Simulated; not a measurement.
# Electron bands of TlSbTe₂

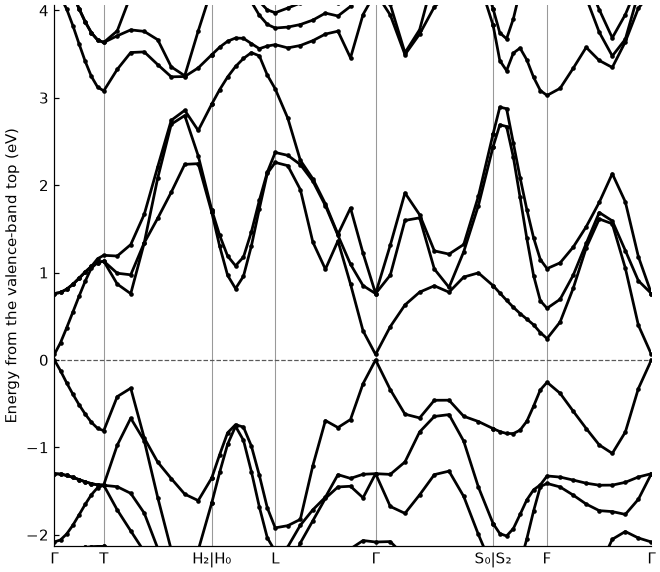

TlSbTe₂ (space group R3̄m, No. 166), a = 4.418 Å and c = 22.987 Å. These bands were taken from an LDA calculation by the program (a plane-wave cutoff of 420 eV and 9 × 9 × 9 k-points). Dots are the computed points. Zero is the top of the valence band.

Both band edges lie at Γ on this path. The gap is 0.06 eV and direct on this path, to within 0.01 eV. The run leaves out spin–orbit coupling, which for Tl and Te splits and shifts bands noticeably.

```
point  highest filled (eV)  lowest empty (eV)  difference (eV)
    Γ                 0.00               0.06             0.06
    T                −0.81               1.13             1.94
   H₂                −1.35               1.69             3.04
   H₀                −1.35               1.69             3.04
    L                −1.92               2.26             4.18
   S₀                −0.79               0.85             1.64
   S₂                −0.79               0.85             1.64
    F                −0.26               0.24             0.50
```

Wall times of the underlying runs (LDA, TlSbTe2, 4 atoms, k-mesh 9×9×9, cutoff 420 eV), all on 2 threads of Intel Xeon Platinum 8488C (Sapphire Rapids), shared host:

| run | dense mesh | wall time |
| --- | --- | --- |
| SCF | – | 12 s |
| SCF, dense-mesh levels and bands, from a saved state | 18×18×18 | 55 s |
